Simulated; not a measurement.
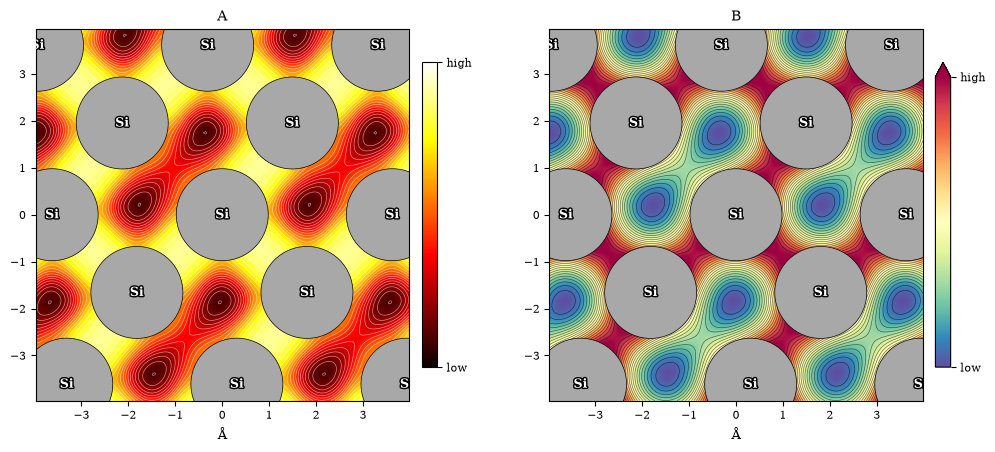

Si: 2 fields on the (010) plane of the calculation cell, with unlabelled colour scales. Grey discs cover the atomic cores.

Space group Fmmm; a structure from a database of computed crystals, not necessarily the ambient phase.

All numbers below come from DFT r2SCAN, scalar-relativistic, plane waves, PAW.

```
Si
1.0
     2.45034   -2.67092    0.00000
    -2.45034    0.00000   -4.64911
     4.90068    5.34183    0.00000
Si
8
Cartesian
  2.4503 1.2249 0.0000
  4.9007 3.8958 0.0000
  2.4504 -1.2249 0.0000
  4.9007 1.4460 0.0000
  0.0000 0.0000 -2.0806
  2.4503 2.6709 -2.0806
  2.4503 0.0000 -2.5685
  4.9007 2.6709 -2.5685
```

Question: Match the panels to the quantities (electron localisation function and valence pseudo-density).

Answer: Panel A: electron localisation function. Panel B: valence pseudo-density. From the grid: Si–Si (2.46 Å): ρ is about 0.47 e/Å³ halfway; the ELF peaks at about 0.90 between the atoms.

Time and hardware: the r2SCAN single point behind this (8 atoms in its input) took 51 s of wall time on 2 threads of Intel Xeon Platinum 8488C (Sapphire Rapids), with a peak memory of 1.1 GiB. The host was shared, and the program was a development build.
